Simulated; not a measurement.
# Electronic density of states of Li₂O

Li₂O, cubic, space group Fm3̄m (No. 225), a = 4.610 Å. An r²SCAN calculation by the program (a plane-wave cutoff of 500 eV and 10 × 10 × 10 k-points); the density of states was taken on 18 × 18 × 18 k-points. Zero is the top of the valence band. Much of the empty weight without a curve is what the projection leaves unassigned; the run counts them as Li 2p, though other empty shells have a part in them.

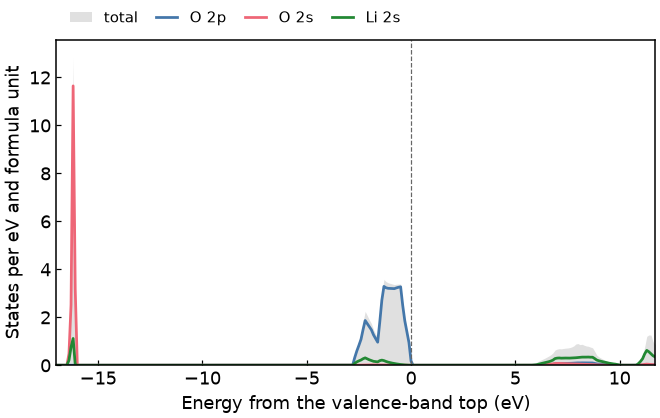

The uppermost 1 eV of the filled states is almost purely O 2p (96 %). The gap is 5.7 eV wide. The highest peak of filled states in the plot, at about −16.2 eV, is mainly O 2s (89 %) with Li 2s (11 %). The filled states in the plot form two groups, 13.4 eV from each other: 6 electrons per formula unit between −2.7 and 0.0 eV (O 2p leads) and 2 electrons per formula unit between −16.4 and −16.1 eV (O 2s leads).

r²SCAN as a rule gives too small a gap.

Run time: 3 s on 2 threads of Intel Xeon 6975P-C (Granite Rapids), shared host (SCF, bands and DOS, r2SCAN, Li2O, 3 atoms, k-mesh 10×10×10, cutoff 500 eV, dense mesh 18×18×18).
